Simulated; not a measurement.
# MnN: parallel and opposed starts

Does MnN prefer parallel or opposed moments?

Method: LDA; plane-wave spin-polarised DFT, collinear, default PAW files, self-consistent single point.

In doubt: warnings of the run leave room for a lower electronic state (step 5), so energies may not be the lowest and differences between runs may mislead.

### 1. Starting point

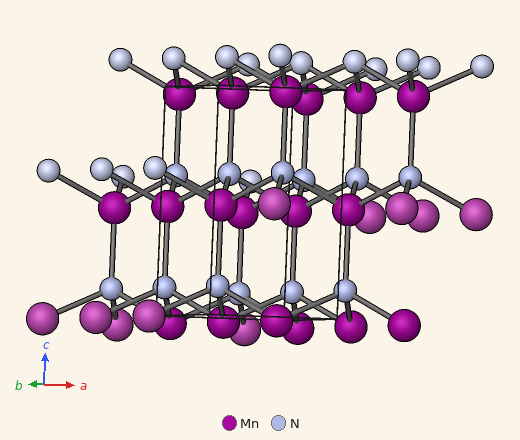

The cell as given, slightly off an axis (manganese purple, nitrogen light blue). 2×3×1 cells are drawn. Some periodic images of atoms are drawn too.

As a file:

```cif
data_structure
_symmetry_space_group_name_H-M 'P6_3mc'
_symmetry_Int_Tables_number 186
_cell_length_a 2.9508
_cell_length_b 2.9508
_cell_length_c 5.2792
_cell_angle_alpha 90.000
_cell_angle_beta 90.000
_cell_angle_gamma 120.000
_cell_volume 39.81
loop_
_atom_site_label
_atom_site_type_symbol
_atom_site_symmetry_multiplicity
_atom_site_Wyckoff_symbol
_atom_site_fract_x
_atom_site_fract_y
_atom_site_fract_z
_atom_site_occupancy
Mn1 Mn 2 b 0.66667 0.33333 0.98777 1
N1 N 2 b 0.66667 0.33333 0.63423 1
```

### 2. Start 1: ferro ++

The density is converged from the given moments; the state reached depends on that start.

All moments start parallel, the simplest order.

input.yaml

```yaml
crystal:
  lattice:
    - [2.9507624969, 0.0, 0.0]
    - [-1.4753812484, 2.5554352828, 0.0]
    - [0.0, 0.0, 5.279154]
  atoms:
    - { symbol: Mn, position: [0.66666667, 0.33333333, 0.987772], spin: 4.5 }
    - { symbol: Mn, position: [0.33333333, 0.66666667, 0.487772], spin: 4.5 }
    - { symbol: "N", position: [0.66666667, 0.33333333, 0.634228] }
    - { symbol: "N", position: [0.33333333, 0.66666667, 0.134228] }
magnetization:
  spin_polarized: true
kpoints:
  mp_grid: { grid: [10, 10, 4] }
hamiltonian:
  xc: lda
scf:
  occupations: { method: fermi_dirac, width: 0.02 }
checkpoint:
  write: ground.run
  compress: false
  write_wavefunctions: false
  write_every: 100000
```

Launch:

```sh
> dft run input.yaml --threads 2 --pin off --max-ram 5120MiB --backend cpu --events-out ev --progress --plain --runs-dir out
```

Numbers of over 12 decimals in the logs are rounded to 6 here.

The log of the run:

```text
Engine: dft, aarch64-unknown-linux-gnu
Pseudopotentials: kind: paw
Pseudopotential: Mn, paw, valence charge 15, recommended cutoff 420 eV (normal), Mn.paw
Pseudopotential: N, paw, valence charge 5, recommended cutoff 420 eV (normal), N.paw
Functional definition: SPW92
  exchange = slater_x
  correlation = pw_c
Crystal: 4 atoms, lattice volume = 39.807 Å³
Basis set: ecut = 420 eV, 761 PW (Γ)
Bands: 30, of which v1, the nominal top of the filled ones, is band 20 counted from 1 (19 counted from 0)
Symmetry: 12 space group operations
Space group: P63mc (ITA 186), of the structure as read, at distance tolerance 3.4e-5 Å
Magnetic group: BNS 186.203 (UNI 1433), of the structure as read, at distance tolerance 3.4e-5 Å
k-points: 42 of 400 (time reversal used)
Non-local potential: Mn, projectors of the file, l = 0: 3, l = 1: 2, l = 2: 3, l = 3: 1
Non-local potential: N, projectors of the file, l = 0: 2, l = 1: 2, l = 2: 1
PAW form: soft (Blöchl's): semilocal exchange-correlation on the pseudo side does not see the compensation charge
PAW frozen core: Mn, regenerated for the run's functional, and the local potential with it (the file was generated under x = pbe(κ = 0.804, μ = 0.219515), c = pbe(β = 0.066725))
PAW frozen core: N, regenerated for the run's functional, and the local potential with it (the file was generated under x = pbe(κ = 0.804, μ = 0.219515), c = pbe(β = 0.066725))
PAW one-centre angular grid: Mn, 590 points (default); XC on 64 Gauss nodes
PAW one-centre angular grid: N, 110 points (default); XC on 64 Gauss nodes
Initial density: superposition of atomic densities (chi_scale 0.1, normalization cell, long waves kept (reshape's long-wave potential 0.00 eV rms))
Starting moments: Σ|m| = 9 μB on 2 of 4 sites
Initial wavefunctions: pseudopotential atomic-orbital guess
Functional: x = slater, c = lda
SCF iter   1: F=—  HF=-8432.922318 eV  |F-HF|=—  |Δ(HF+E_count)|=         —  Δρ=2.10e-1 (↑2.10e-1 ↓1.65e-1)  dr2=2.59e0  dr2_m=1.24e1  M=3.862 μB ∫|m|=4.062 μB  β_m=0.30  ethr=3.10e-3  ⟨swp⟩=4.9  Hψ=8626  notcnv=0
Mixer restart at iter 1: flushing history
preconditioner: auto → Kerker (q_TF=auto, 2.730 Å⁻¹)  [metal: Δε(μ)=0.012 eV  Ē_g=10.940 eV  σ=0.020 eV  W_gap=0.15  n_scr=10 (ndim 8)  ℏωp=28.8 eV  f_vac=0.000  D(μ)=3.71/eV (n_scr^D=36)]
spin=Collinear: Kerker preconditioning applied to the charge; magnetization (m = ρ↑ − ρ↓) channel mixes plain (no charge-response kernel on spin).
SCF iter   2: F=—  HF=-8430.683612 eV  |F-HF|=—  |Δ(HF+E_count)|=    2.24e0  Δρ=1.30e-1 (↑1.26e-1 ↓1.30e-1)  dr2=5.25e-1  dr2_m=5.83e0  M=3.849 μB ∫|m|=4.101 μB  β_m=0.58  ethr=3.10e-3  ⟨swp⟩=2.0  Hψ=3762  notcnv=0  defer=248
SCF iter   3: F=—  HF=-8431.809727 eV  |F-HF|=—  |Δ(HF+E_count)|=    1.13e0  Δρ=7.55e-2 (↑7.55e-2 ↓5.86e-2)  dr2=1.60e-1  dr2_m=1.58e0  M=2.798 μB ∫|m|=3.060 μB  β_m=0.70  ethr=1.31e-3  ⟨swp⟩=3.0  Hψ=5128  notcnv=0  defer=249
SCF iter   4: F=—  HF=-8431.545797 eV  |F-HF|=—  |Δ(HF+E_count)|=         —  Δρ=8.82e-3 (↑8.82e-3 ↓6.86e-3)  dr2=5.27e-2  dr2_m=6.76e-3  M=2.381 μB ∫|m|=2.603 μB  β_m=0.70  ethr=4.00e-4  ⟨swp⟩=2.8  Hψ=5312  notcnv=0  defer=247
Mixer restart at iter 4: flushing history
SCF iter   5: F=—  HF=-8431.582107 eV  |F-HF|=—  |Δ(HF+E_count)|=   3.63e-2  Δρ=5.68e-3 (↑5.68e-3 ↓3.60e-3)  dr2=1.44e-2  dr2_m=1.15e-3  M=2.374 μB ∫|m|=2.576 μB  β_m=0.75  ethr=1.32e-4  ⟨swp⟩=2.4  Hψ=4042  notcnv=0  defer=247
SCF iter   6: F=—  HF=-8431.599219 eV  |F-HF|=—  |Δ(HF+E_count)|=   1.71e-2  Δρ=9.67e-4 (↑9.67e-4 ↓9.06e-4)  dr2=9.06e-4  dr2_m=9.01e-5  M=2.381 μB ∫|m|=2.584 μB  β_m=0.74  ethr=3.59e-5  ⟨swp⟩=3.0  Hψ=5074  notcnv=0  defer=247
SCF iter   7: F=—  HF=-8431.601251 eV  |F-HF|=—  |Δ(HF+E_count)|=   2.03e-3  Δρ=1.13e-3 (↑1.13e-3 ↓9.77e-4)  dr2=1.18e-3  dr2_m=9.79e-6  M=2.380 μB ∫|m|=2.580 μB  β_m=0.84  ethr=2.27e-6  ⟨swp⟩=2.0  Hψ=4627  notcnv=0  defer=247
SCF iter   8: F=—  HF=-8431.601483 eV  |F-HF|=—  |Δ(HF+E_count)|=   2.32e-4  Δρ=3.79e-4 (↑3.79e-4 ↓2.90e-4)  dr2=1.08e-4  dr2_m=2.54e-6  M=2.381 μB ∫|m|=2.583 μB  β_m=0.85  ethr=2.27e-6  ⟨swp⟩=2.7  Hψ=4027  notcnv=0  defer=247
SCF iter   9: F=—  HF=-8431.601521 eV  |F-HF|=—  |Δ(HF+E_count)|=   3.83e-5  Δρ=6.91e-5 (↑6.32e-5 ↓6.91e-5)  dr2=6.74e-6  dr2_m=8.94e-8  M=2.382 μB ∫|m|=2.583 μB  β_m=0.93  ethr=2.71e-7  ⟨swp⟩=3.0  Hψ=4353  notcnv=0  defer=247
SCF iter  10: F=—  HF=-8431.601524 eV  |F-HF|=—  |Δ(HF+E_count)|=   3.36e-6  Δρ=2.04e-5 (↑2.04e-5 ↓1.94e-5)  dr2=6.62e-7  dr2_m=1.56e-8  M=2.382 μB ∫|m|=2.584 μB  β_m=0.96  ethr=1.69e-8  ⟨swp⟩=1.5  Hψ=2978  notcnv=0  defer=247
SCF iter  11: F=—  HF=-8431.601525 eV  |F-HF|=—  |Δ(HF+E_count)|=   2.74e-7  Δρ=4.38e-6 (↑4.35e-6 ↓4.38e-6)  dr2=2.99e-8  dr2_m=3.14e-10  M=2.382 μB ∫|m|=2.584 μB  β_m=0.98  ethr=1.66e-9  ⟨swp⟩=1.0  Hψ=2520  notcnv=0  defer=247
SCF iter  12: F=-8431.601525 eV  HF=-8431.601525 eV  |F-HF|=1.06e-10  |Δ(HF+E_count)|=   1.01e-8  Δρ=6.45e-7 (↑6.45e-7 ↓6.15e-7)  dr2=4.43e-10  dr2_m=1.20e-12  M=2.382 μB ∫|m|=2.584 μB  ethr=7.48e-11  ⟨swp⟩=1.1  Hψ=6244  notcnv=0
SCF 1 converged in 12 iterations: F = -8431.601525 eV  dr2 = 4.43e-10
  greatest PAW one-centre occupation: 1.001 electrons in one spin orbital (limit 2), on the Mn atom at site 1 (counted from 0), in its partial waves of l = 1
SCF converged after 12 iterations
Magnetization: 2.3822 μB (21.1911 up, 18.8089 down)
Absolute magnetization: 2.5835 μB (∫|ρ↑−ρ↓|, with the PAW one-centre terms)
Spin contamination: 0.0311 ħ² per cell (⟨S²⟩ above its minimum at these occupations)
Per-site moments (μB) at R_I (Å): [(1.043955, 0.769895), (1.043955, 0.769895), (-0.041689, 0.769895), (-0.041689, 0.769895)]
Free energy (F): -8431.601525 eV
Harris-Foulkes:  -8431.601525 eV  (|F-HF|=1.06e-10)
Internal energy: -8431.598099 eV  (E = F + TS)
E sigma→0 (E₀):  -8431.599812 eV
Entropy (-TS):   -0.003426 eV (-0.856 meV/atom)
Fermi energy:    14.080674 eV
--- Per-component energies (eV) ---
  E_band       = -467.265219
  E_kinetic    = 871.432836
  E_local      = -4317.168167  (includes V_loc(G=0)·N_el)
  E_nonlocal   = 579.956252
  E_hartree    = 1735.054468
  E_xc         = -345.364694
  E_vxc        = -443.391749  (∫ρ·V_xc dr)
  E_paw        = -2715.158511  (= ΣΔE_a)
  E_vpaw       = -628.203238  (= ΣTr[D̂ρ^β])
  E_aug_tail   = 0.000158  (compensation charges beyond the density's cutoff)
  E_ewald      = -4241.278434
  E_core_change = 0.927994  (= ΣΔE_core)
  E_smearing   = -0.003426  (= −TS)
  E_closure    = -0.000000  (closes the sum)
  Σ components = -8431.601525   (vs F -8431.601525, Δ=0.00e0)
```

Run time: 7.3 s. Hardware: 2 threads of Arm Neoverse V1, shared host; peak memory 0.39 GiB; 14 s of CPU time.

Reading the cycles: dr2 is the Hartree energy of the density residual (eV), the measure of convergence; HF is the Harris–Foulkes estimate of the energy, which meets the free energy F at convergence.

Site moment by atom:

```
atom  site moment (μB)
 Mn1              1.04
 Mn2              1.04
  N3             -0.04
  N4             -0.04
```

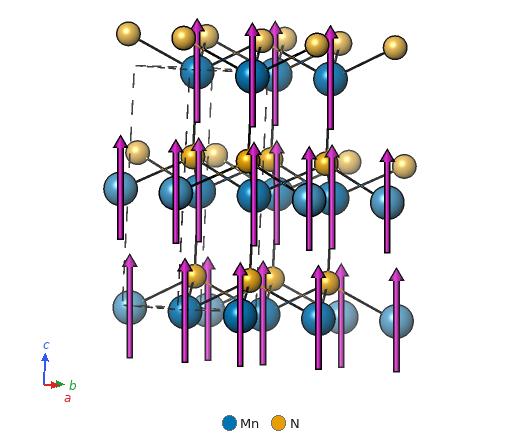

Site moment as arrows, the longest 1.04 μB. Up and down stand for the sign. Arrows give size and sign along the axis of quantisation, drawn up and down the page. 2×2×1 cells are drawn. Some periodic images of atoms are drawn too.

The run ends ferromagnetic, with moments up to 1.04 μB.

### 3. Start 2: antiferro +−

Now an order with opposed moments, at the same cutoff and smearing.

input.yaml: that of step 2 with these lines changed.

```diff
@@ -7,3 +7,3 @@
     - { symbol: Mn, position: [0.66666667, 0.33333333, 0.987772], spin: 4.5 }
-    - { symbol: Mn, position: [0.33333333, 0.66666667, 0.487772], spin: 4.5 }
+    - { symbol: Mn, position: [0.33333333, 0.66666667, 0.487772], spin: -4.5 }
     - { symbol: "N", position: [0.66666667, 0.33333333, 0.634228] }
```

The log of the run:

```text
[...]
Crystal: 4 atoms, lattice volume = 39.807 Å³
Basis set: ecut = 420 eV, 761 PW (Γ)
Bands: 30, of which v1, the nominal top of the filled ones, is band 20 counted from 1 (19 counted from 0)
Symmetry: 6 space group operations
[...]
k-points: 50 of 400 (time reversal used)
[...]
Starting moments: Σ|m| = 9 μB on 2 of 4 sites
Starting magnetic order: altermagnet, g-wave, bulk spin-momentum locking; spin-degenerate planes through Γ normal to [0 0 1], [1 -1 0], [1 2 0], [2 1 0] of the run's lattice
[...]
SCF iter   1: F=—  HF=-8432.661563 eV  |F-HF|=—  |Δ(HF+E_count)|=         —  Δρ=1.74e-1 (↑1.74e-1 ↓1.74e-1)  dr2=2.76e0  dr2_m=1.03e1  M=-0.000 μB ∫|m|=4.478 μB  β_m=0.30  ethr=3.10e-3  ⟨swp⟩=4.1  Hψ=10235  notcnv=0  defer=7
[...]
SCF iter  24: F=-8431.601525 eV  HF=-8431.601525 eV  |F-HF|=5.87e-9  |Δ(HF+E_count)|=  1.89e-10  Δρ=2.06e-6 (↑1.28e-6 ↓2.06e-6)  dr2=6.47e-9  dr2_m=8.03e-11  M=2.382 μB ∫|m|=2.584 μB  ethr=1.38e-11  ⟨swp⟩=1.0  Hψ=7575  notcnv=0
SCF 1 converged in 24 iterations: F = -8431.601525 eV  dr2 = 6.47e-9
[...]
WARN: the starting moments were not kept: 1 of 2 ended reversed and 1 kept their direction, counting a site from 0.1 μB. The largest reversed, site 1 (counted from 0, in the order of the report's site_moments_mub), started with -4.5 μB and closes at +1.0e0 μB in its sphere. The starting moments cancel, and the net magnetisation is 2.4e0 μB in size, over 0.1 of its absolute magnetisation of 2.5e0 μB. The SCF closed on [...]
SCF converged after 24 iterations
Magnetization: 2.3822 μB (21.1911 up, 18.8089 down)
Absolute magnetization: 2.5835 μB (∫|ρ↑−ρ↓|, with the PAW one-centre terms)
[...]
Per-site moments (μB) at R_I (Å): [(1.043957, 0.769895), (1.043953, 0.769895), (-0.041690, 0.769895), (-0.041687, 0.769895)]
Free energy (F): -8431.601525 eV
[...]
Internal energy: -8431.598099 eV  (E = F + TS)
E sigma→0 (E₀):  -8431.599812 eV
Entropy (-TS):   -0.003426 eV (-0.856 meV/atom)
Fermi energy:    14.080684 eV
[...]
```

Elapsed: 18 s, on 2 threads; peak memory 0.42 GiB; 35 s of CPU time.

Site moment by atom:

```
atom  site moment (μB)
 Mn1              1.04
 Mn2              1.04
  N3             -0.04
  N4             -0.04
```

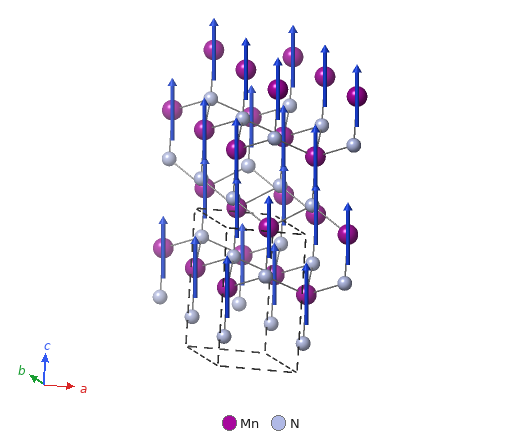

Site moment as arrows, the longest 1.04 μB. Up and down stand for the sign. Arrows give size and sign along the axis of quantisation, drawn up and down the page. 2×3×2 cells are drawn.

The run ends ferromagnetic, with moments up to 1.04 μB; some typed moments turned over.

### 4. Start 3: antiferro q=(0,1/2,0) +−+−

Wavevectors q are in fractions of the reciprocal vectors of the first cell as typed.

This order needs a doubled cell of 8 atoms.

input.yaml, the sections that differ from step 3:

```yaml
crystal:
  lattice:
    - [2.9507624969, 0.0, 0.0]
    - [-2.9507624968, 5.1108705656, 0.0]
    - [0.0, 0.0, 5.279154]
  atoms:
    - { symbol: Mn, position: [0.66666667, 0.166666665, 0.987772], spin: 4.5 }
    - { symbol: Mn, position: [0.66666667, 0.666666665, 0.987772], spin: -4.5 }
    - { symbol: Mn, position: [0.33333333, 0.333333335, 0.487772], spin: 4.5 }
    - { symbol: Mn, position: [0.33333333, 0.833333335, 0.487772], spin: -4.5 }
    - { symbol: "N", position: [0.66666667, 0.166666665, 0.634228] }
    - { symbol: "N", position: [0.66666667, 0.666666665, 0.634228] }
    - { symbol: "N", position: [0.33333333, 0.333333335, 0.134228] }
    - { symbol: "N", position: [0.33333333, 0.833333335, 0.134228] }
kpoints:
  mp_grid: { grid: [10, 5, 4] }
# magnetization, hamiltonian, scf, checkpoint: as in step 3
```

The log of the run:

```text
[...]
Crystal: 8 atoms, lattice volume = 79.615 Å³
Basis set: ecut = 420 eV, 1549 PW (Γ)
Bands: 59, of which v1, the nominal top of the filled ones, is band 40 counted from 1 (39 counted from 0)
Symmetry: 4 space group operations
[...]
k-points: 54 of 200 (time reversal used)
[...]
Starting moments: Σ|m| = 18 μB on 4 of 8 sites
[...]
Per-site moments (μB) at R_I (Å): [(1.260882, 0.769895), (-1.260882, 0.769895), (1.260882, 0.769895), (-1.260882, 0.769895), (-0.041701, 0.769895), (0.041701, 0.769895), (-0.041701, 0.769895), (0.041701, 0.769895)]
Free energy (F): -16863.124765 eV
[...]
Internal energy: -16863.113795 eV  (E = F + TS)
E sigma→0 (E₀):  -16863.119280 eV
Entropy (-TS):   -0.010970 eV (-1.371 meV/atom)
Fermi energy:    14.032599 eV
[...]
[key lines of the parts left out:]
SCF converged after 11 iterations
Magnetization: 0.0000 μB (40.0000 up, 40.0000 down)
```

Wall time 22 s (2 threads); peak memory 0.57 GiB; 42 s of CPU time.

Site moment by atom:

```
atom  site moment (μB)
 Mn1              1.26
 Mn2             -1.26
 Mn3              1.26
 Mn4             -1.26
  N5             -0.04
  N6              0.04
  N7             -0.04
  N8              0.04
```

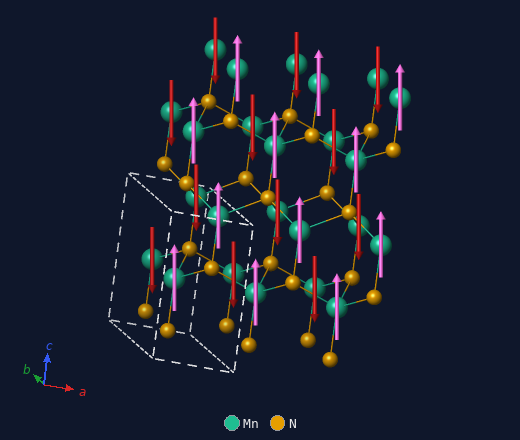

Site moment as arrows, the longest 1.26 μB. Up and down stand for the sign. Arrows give size and sign along the axis of quantisation, drawn up and down the page. The two directions have two colours. 3×1×2 cells are drawn.

The run ends antiferromagnetic, with moments up to 1.26 μB, 9.79 meV an atom above the first run in free energy.

### 5. Order 4, typed as antiferro q=(0,1/2,1/2) +−+−

The density is converged from the given moments; the state reached depends on that start.

The cell is doubled to 8 atoms to hold this order.

This run holds the same structure in another cell (c 5.279 → 6.048 Å, α 90.0 → 60.8°, β 90.0 → 104.1°).

input.yaml, the sections that differ from step 4:

```yaml
crystal:
  lattice:
    - [2.9507624969, 0.0, 0.0]
    - [-2.9507624968, 5.1108705656, 0.0]
    - [-1.4753812484, 2.5554352828, 5.279154]
  atoms:
    - { symbol: Mn, position: [0.66666667, 0.672780665, 0.987772], spin: 4.5 }
    - { symbol: Mn, position: [0.66666667, 0.172780665, 0.987772], spin: -4.5 }
    - { symbol: Mn, position: [0.33333333, 0.089447335, 0.487772], spin: 4.5 }
    - { symbol: Mn, position: [0.33333333, 0.589447335, 0.487772], spin: -4.5 }
    - { symbol: "N", position: [0.66666667, 0.849552665, 0.634228] }
    - { symbol: "N", position: [0.66666667, 0.349552665, 0.634228] }
    - { symbol: "N", position: [0.33333333, 0.266219335, 0.134228] }
    - { symbol: "N", position: [0.33333333, 0.766219335, 0.134228] }
kpoints:
  mp_grid: { grid: [9, 9, 9] }
# magnetization, hamiltonian, scf, checkpoint: as in step 4
```

The log of the run:

```text
[...]
Crystal: 8 atoms, lattice volume = 79.615 Å³
Basis set: ecut = 420 eV, 1541 PW (Γ)
Bands: 59, of which v1, the nominal top of the filled ones, is band 40 counted from 1 (39 counted from 0)
Symmetry: 2 space group operations
[...]
k-points: 205 of 729 (time reversal used)
[...]
Starting moments: Σ|m| = 18 μB on 4 of 8 sites
[...]
Per-site moments (μB) at R_I (Å): [(1.321467, 0.769895), (-1.321467, 0.769895), (1.338627, 0.769895), (-1.338627, 0.769895), (-0.043591, 0.769895), (0.043591, 0.769895), (-0.00397233, 0.769895), (0.00397233, 0.769895)]
Free energy (F): -16863.096435 eV
[...]
Internal energy: -16863.083400 eV  (E = F + TS)
E sigma→0 (E₀):  -16863.089918 eV
Entropy (-TS):   -0.013035 eV (-1.629 meV/atom)
Fermi energy:    14.046102 eV
[...]
[key lines of the parts left out:]
SCF converged after 15 iterations
Magnetization: 0.0000 μB (40.0000 up, 40.0000 down)
```

Wall time 94 s (2 threads); peak memory 1.2 GiB; 3.1 min of CPU time.

The run ends antiferromagnetic, with moments up to 1.34 μB, 13.3 meV an atom above the first run in free energy.

(Continued in part 2 of 2.)

[Logs and program files are shortened in this print: banners, set-up blocks, solver, clock and traceback lines can be left out without a mark of their own.]

[Logs are printed without paths, hosts, clocks, repeated set-up lines and the standing remarks that a program may print on its own settings, such as how far it seeks lower states.]

[Hosts, paths, dates, database ids (printed as entryN), source tags and the programs' standing remarks are cut or masked in the printed files.]

[Where a cell is said to come from a database of computed structures, the database is the Materials Project.]
